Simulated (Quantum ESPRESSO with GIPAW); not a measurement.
# Chemical-shift anisotropy of ¹⁹F in CClF₃

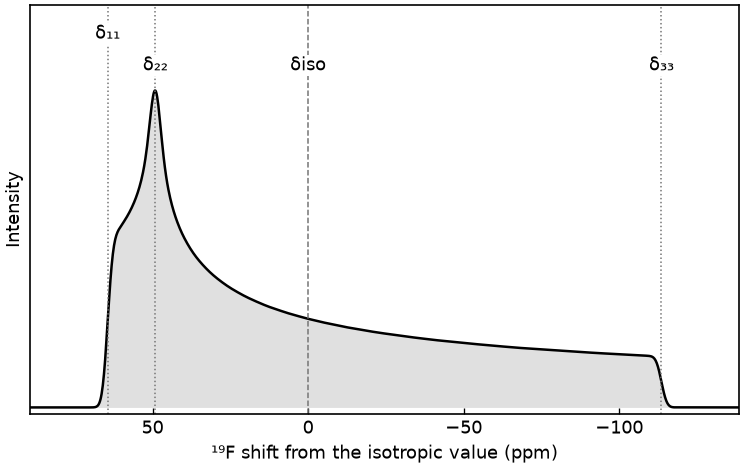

CClF₃, orthorhombic, space group Cmc2₁ (No. 36). The magnetic shielding tensors come from a GIPAW calculation (PBEsol, Quantum ESPRESSO), with the atoms as given. The plot shows what one of the F sites, F(1), would give in a powder that doesn't spin, from the shielding tensor alone; couplings to other nuclei are left out, and 3.2 ppm of broadening is added. No reference line is used, so all values count from the isotropic shift.

F(1) has one C at 1.34 Å. The pattern's two ends give δ₁₁ = 64.4 ppm and δ₃₃ = −113.6 ppm, its peak δ₂₂ = 49.1 ppm. The span is 178.0 ppm. Fast spinning at the magic angle would gather all this into one line at zero, the mean of the three. The structure is taken as given: this run doesn't tell whether it is the form that the compound takes at room conditions.

Wall times in the study that this comes from, which may hold more runs than are used here (PBEsol, CClF3, 10 atoms, k-mesh 3×3×3, cutoff 55 Ry), all on 4 MPI ranks of Arm Neoverse V2, shared host:

| program | run | wall time |
| --- | --- | --- |
| Quantum ESPRESSO's pw.x | SCF | 22 s |
| Quantum ESPRESSO's gipaw.x | NMR shieldings | 4.3 min |

Each time is that of one step. Some steps read the files of earlier runs, which need not all be listed here.

[This study's Quantum ESPRESSO runs used a patched development version (8.0dev).]
